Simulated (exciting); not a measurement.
Consider CaSnO3, space group R-3.

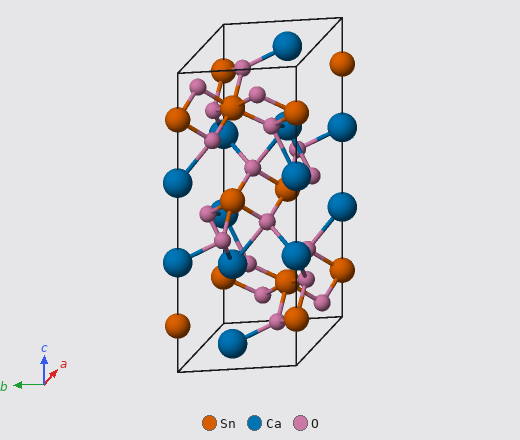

The structure (tin orange, calcium blue, oxygen pink). Bonds to atoms that aren't drawn are left out. Some periodic images of atoms are drawn too.

```
Sn Ca O
1.0
     2.74352    1.58397    5.09550
    -2.74352    1.58397    5.09550
     0.00000   -3.16794    5.09550
Sn Ca O
2 2 6
Direct
  0.84470 0.84470 0.84470
  0.15530 0.15530 0.15530
  0.63300 0.63300 0.63300
  0.36700 0.36700 0.36700
  0.04000 0.80000 0.44700
  0.80000 0.44700 0.04000
  0.44700 0.04000 0.80000
  0.96000 0.20000 0.55300
  0.20000 0.55300 0.96000
  0.55300 0.96000 0.20000
```

Absorber: atom 5, with 1 Sn at 2.01 Å, 1 Sn at 2.06 Å, 1 Ca at 2.29 Å and 1 Ca at 2.57 Å (4-fold, site symmetry 1). Method: exciting, all-electron LAPW+lo, LDA, exchange and screened direct term (singlet BSE), 2×2×2 shifted k points, 54 conduction bands, |G+q| up to 3 bohr⁻¹, full RPA screening with nempty = 89, Lorentzian half width 0.45 eV.

Q: Predict the O K near-edge structure at this level.

Bound core exciton? Undecided on this mesh: the first bright state (over 5 % of the brightest) lies at -0.49 eV from the Kohn–Sham onset and at -1.22 eV from the lowest bare transition of its own mesh. Maxima (height): 0.3 eV (0.76), 1.4 eV (1.00), 6.4 eV (0.61), 12.6 eV (0.18) and 18.9 eV (0.20).

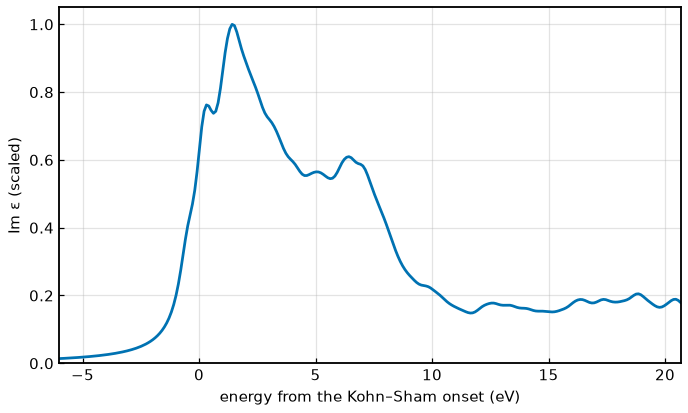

Energy from the Kohn–Sham onset, core level to the lowest empty state found on the meshes used; Im ε in relative units.

With 8 k points the binding energies are rough, and fine structure above the first lines is partly noise of the mesh. The kernel cutoff is low for a compact core orbital, so the effect of exchange is a lower bound. The zero comes from the unshifted 3×3×3 ground-state mesh; it is exact only where the band minimum lies on that mesh. The structure is a published determination, not relaxed.

Measured cost of this study's runs, whether or not they are used above (exciting, LDA, LAPW, CaSnO3, 10 atoms), all on 2 MPI ranks of Arm Neoverse V1, shared host:

| run | k-mesh | empty bands | runs | wall time |
| --- | --- | --- | --- | --- |
| SCF | 3×3×3 | – | 2 | 3.8 to 4 min each |
| core-level BSE | 2×2×2 | 54 | 1 | 11 min |

Each time is that of one step. Some steps read the files of earlier runs, which need not all be listed here.

[Banner, clock and machine lines of the logs are left out without a mark of their own.]

[Logs are printed without paths, hosts, clocks, repeated set-up lines and the standing remarks that a program may print on its own settings, such as how far it seeks lower states.]

[Hosts, paths, dates, database ids (printed as entryN), source tags and the programs' standing remarks are cut or masked in the printed files.]
